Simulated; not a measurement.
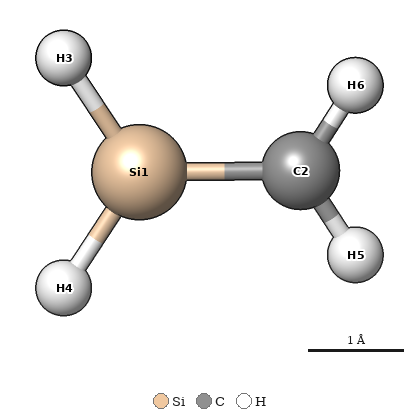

Fig. 1: The structure as given in the input (ball-and-stick view, seen at a tilt; atoms are numbered from 1 in the order of the input).

## Single-point calculation, with input and output: CH4Si

The run: single-point calculation of CH4Si. Method and program: RHF-CCSD(T), frozen core/def2-TZVPP.

The geometry comes from this level: PBE0-D4/def2-TZVP.

## What the program printed
```
Functional definition: HF
  name "HF"
  cite "Fock, Z. Phys. 61, 126 (1930) doi:10.1007/BF01340294"
  parent pbe
  exchange = exact_x
  correlation = 0
733 factors; integrals over basis functions are off by at most 7.9e-4 eV
mean field evaluation 1: about -8952.0626 eV, gradient 3.1e1 eV
mean field evaluation 2: about -8952.0647 eV, gradient 3.1e1 eV
mean field evaluation 4: about -8954.8374 eV, gradient 2.7e0 eV
mean field evaluation 8: about -8954.8842 eV, gradient 2.7e-1 eV
mean field evaluation 16: about -8954.8356 eV, gradient 2.7e0 eV
mean field -8954.88489426 eV, -329.0859500250 hartree, gradient 7.0e-6 eV, S^2 0.000000; 0 other end points of the search recorded, 0 dependent functions left out; unrestricted orbitals would lower it
6 core orbitals not correlated: weight in the atoms' cores, before any rotation towards them, 1.000 or more for the frozen orbitals, at most 0.000 for the correlated occupied ones
reference -8954.88489426 eV, -329.0859500250 hartree; 6, 6 occupied and 117, 117 virtual orbitals, 733 factors
second order -8.04390745 eV of doubles, -0.00000000 eV of singles
cycle   1  -8.52568215 eV  change   -4.8e-1 eV  update   7.4e-2
cycle   2  -8.81069301 eV  change   -2.9e-1 eV  update   2.6e-2
cycle   3  -8.86435567 eV  change   -5.4e-2 eV  update   1.2e-2
cycle   4  -8.86196261 eV  change    2.4e-3 eV  update   3.7e-3
cycle   5  -8.86217935 eV  change   -2.2e-4 eV  update   1.2e-3
cycle   6  -8.86207059 eV  change    1.1e-4 eV  update   4.2e-4
cycle   7  -8.86217916 eV  change   -1.1e-4 eV  update   1.9e-4
cycle   8  -8.86220651 eV  change   -2.7e-5 eV  update   5.3e-5
cycle   9  -8.86218672 eV  change    2.0e-5 eV  update   1.5e-5
cycle  10  -8.86218378 eV  change    2.9e-6 eV  update   3.4e-6
```

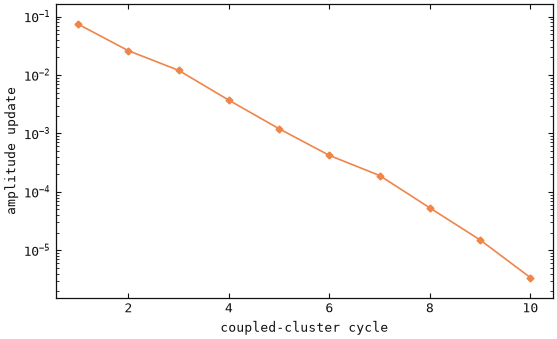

Fig. 2: Convergence of the coupled-cluster equations: amplitude update against the coupled-cluster cycle. The residual falls at every step.

```
perturbative correction -0.39113177 eV, -0.0143738274 hartree
Total energy: -8964.13820980 eV, -329.4260030992 hartree
```

This output came from the following input.

## Input
```yaml
crystal:
  periodic: [false, false, false]
  atoms:
    - {symbol: Si, position_ang: [-1.376146, 0.991153, 1.444113]}
    - {symbol: C, position_ang: [-2.472958, 0.707285, 0.178501]}
    - {symbol: H, position_ang: [-1.145014, 0.018052, 2.532506]}
    - {symbol: H, position_ang: [-0.577303, 2.230812, 1.544298]}
    - {symbol: H, position_ang: [-2.636111, 1.426611, -0.615586]}
    - {symbol: H, position_ang: [-3.054655, -0.204824, 0.113138]}
basis:
  gaussian: {orbitals: def2-TZVPP}
correlation: {method: ccsd_t}
```

Command:
```bash
dft run in.yaml --threads 4 --pin off --events-out ev --progress --plain --max-ram 9574MiB
```

## Summary

```json
{"quantity": "outcome", "value": "converged"}
{"quantity": "total energy", "value": "−8964.1382 eV"}
{"quantity": "mean-field energy", "value": "−8954.8849 eV"}
{"quantity": "CCSD correlation", "value": "−8.8622 eV"}
{"quantity": "(T) correction", "value": "−0.3911 eV"}
{"quantity": "T1 diagnostic", "value": "0.015"}
{"quantity": "SCF solution under orbital rotations", "value": "stable within restricted orbitals"}
{"quantity": "hardware", "value": "4 threads of Arm Neoverse V2, 23 GiB of memory available, shared host"}
{"quantity": "wall time", "value": "1.9 s (CPU time 7 s)"}
{"quantity": "peak memory", "value": "0.58 GiB"}
```
